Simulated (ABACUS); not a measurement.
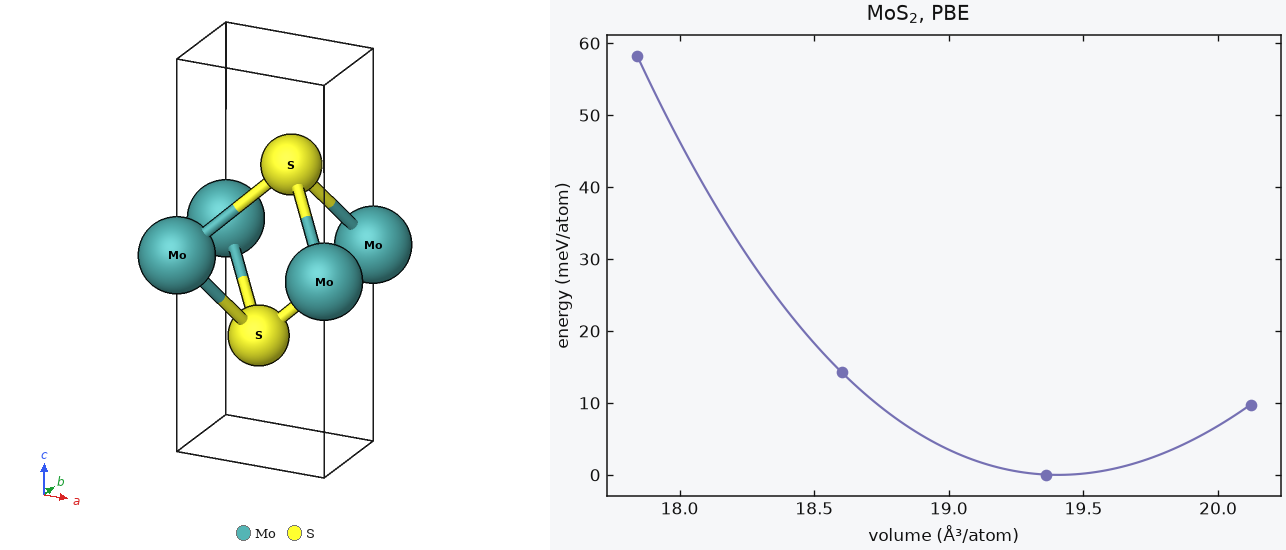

Plotted: energy against volume for MoS₂, space group P-3m1 (No. 164). The conventional cell is drawn beside the plot.

Starting cell:
```
CELL_PARAMETERS angstrom
3.22746 0.00000 0.00000
-1.61373 2.79507 0.00000
0.00000 0.00000 6.31247
ATOMIC_POSITIONS crystal
Mo 0.00000 0.00000 0.50000
S 0.66667 0.33333 0.74468
S 0.33333 0.66667 0.25532
```

Method: DFT in plane waves or numerical atomic orbitals with pseudopotentials, spinors without magnetism; energies at scaled volumes of the given cell, shape and fractions fixed, counted from the fit's minimum, third-order Birch-Murnaghan fit (ABACUS 3.10.1). Level: PBE, spin-orbit coupling, no spin polarisation.

- k mesh: 6×6×3
- occupations: Fermi–Dirac
- smearing width: 0.05 eV
- potentials: PseudoDojo NC FR 0.4 PBE standard
- wave cutoff: 1361 eV
- density cutoff: 5442 eV
- program settings: basis DZP

From this curve and the settings, what does the calculation give for the pressure at the same points?

The pressure falls from 12.89 GPa at volume 17.84 Å³/atom to −4.24 GPa at 20.12 Å³/atom, and changes sign near 19.41 Å³/atom.

| volume (Å³/atom) | pressure (GPa) |
| --- | --- |
| 17.84 | 12.89 |
| 18.60 | 5.92 |
| 19.36 | 0.29 |
| 20.12 | −4.24 |

Keep in mind: home made orbitals; shape and atomic fractions are frozen while scaling, which makes layered, chain and framework solids too stiff.

Timing: 5 timed runs behind this (PBE equation of state with spin-orbit coupling; inputs of 3 atoms) took 25 s to 2.1 min of wall time each (median 32 s), on 4 MPI ranks of Intel Xeon Platinum 8488C (Sapphire Rapids). Launch command: `OMP_NUM_THREADS=1 mpirun -np 4 abacus > log`. The hosts were shared with other jobs.
